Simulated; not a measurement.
# Which transitions make the dielectric constant of Si?

Si in the cubic space group Fd3̄m, with a = 5.427 Å. The response was computed with LDA, from independent transitions between the bands, on a mesh of 8 × 8 × 8 k-points, with Gaussian lines of 0.17 eV full width.

All transitions between bands add to the electrons' share of the dielectric constant, ε∞, each weighted by the inverse of its energy.

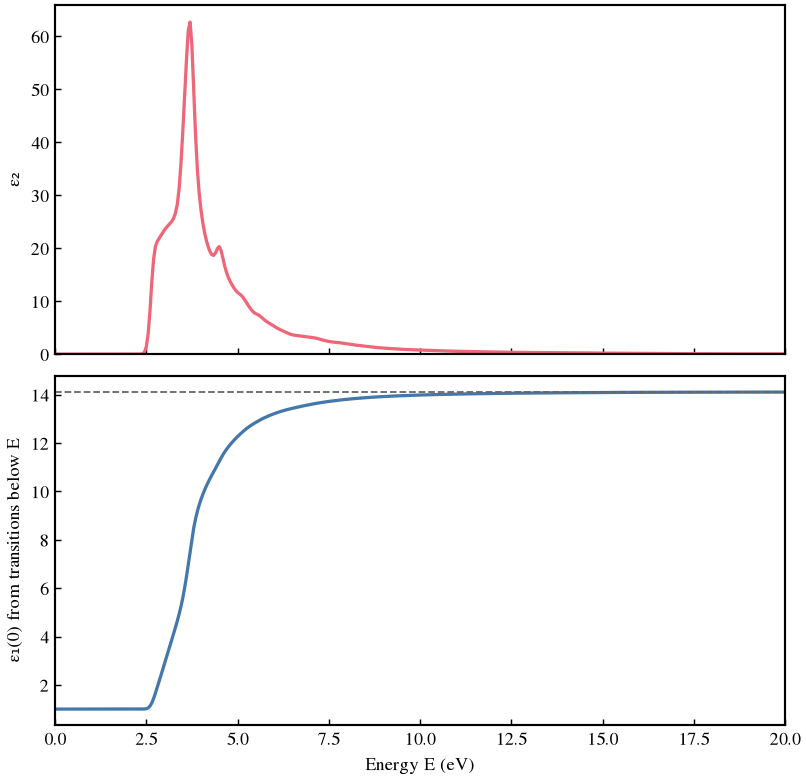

The lower curve adds up the transitions by ε₁(0) = 1 + (2/π) ∫ ε₂(E)/E dE, from zero to the energy on the axis. The dashed line marks where the run's own curve of ε₁ starts, 14.12. Half of what exceeds 1 is reached at 3.7 eV; transitions above 8 eV add 0.31. The integral ends at 14.10, within one per cent of that line. Weighted with E instead of 1/E, the same integral counts electrons: up to 20 eV it comes to 3.5 electrons an atom.

Local fields, left out here, as a rule lower ε∞. LDA as a rule gives too small a gap, and with it too large a dielectric constant.

The crystal structure behind this run, an ordinary form of Si, was measured under non-ambient conditions.

The run (SCF and optical response, LDA, Si, 2 atoms, k-mesh 7×7×7, cutoff 420 eV, dense mesh 8×8×8) took 2.2 s on 4 threads of Intel Xeon Platinum 8259CL at 2.50GHz (Skylake/Cascade Lake), shared host.
